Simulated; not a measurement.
# The gap of YBrO as spectra show it

YBrO in the trigonal space group R3̄m, with a = 3.833 Å and c = 30.116 Å. Computed with r²SCAN (a plane-wave cutoff of 500 eV and 8 × 8 × 8 k-points); the density of states was taken on 12 × 12 × 12 k-points. Each shell's density of states is weighted with its atomic cross section and its angular factor (unpolarised light, analyser at 90°) and broadened (Gaussian of 0.1 eV, Lorentzian of 0.2 eV growing by 0.03 eV per eV of depth). The inverse spectrum is the broadened density of empty states without matrix elements.

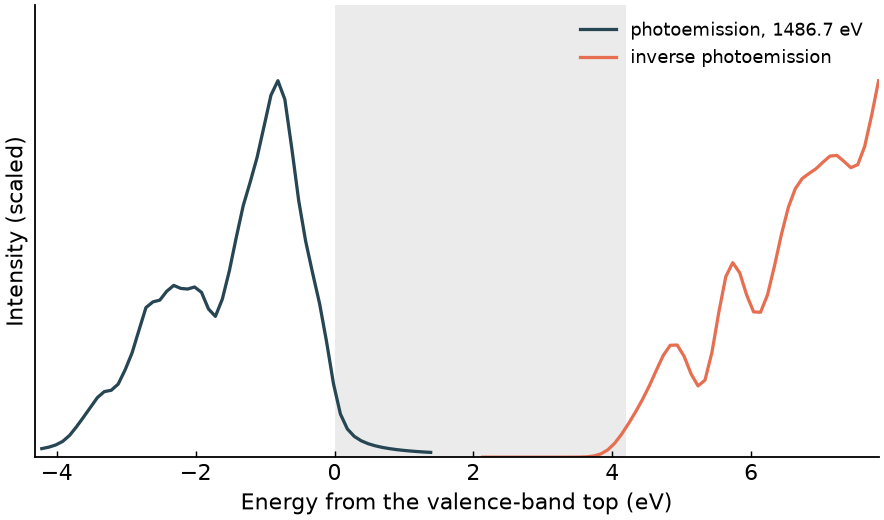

The levels leave a gap of 4.2 eV (shaded). Read at a tenth of each curve's maximum in the plot, the two spectra stand 4.2 eV apart: broadening carries the photoemission edge 0.1 eV into the gap and the inverse spectrum sets in 0.1 eV above the lowest empty state, since few states lie there. By the density of states the highest filled states are mainly Br 4p (72 %) with O 2p (22 %); the lowest empty ones are mostly Y 4d (76 %).

r²SCAN as a rule gives too small a gap. The structure is taken as given: this run doesn't tell whether it is the form that the compound takes at room conditions.

Measured cost: 31 s on 4 threads of Arm Neoverse V1, shared host (SCF, fields at the nuclei and DOS, r2SCAN, YBrO, 6 atoms, k-mesh 8×8×8, cutoff 500 eV, dense mesh 12×12×12).
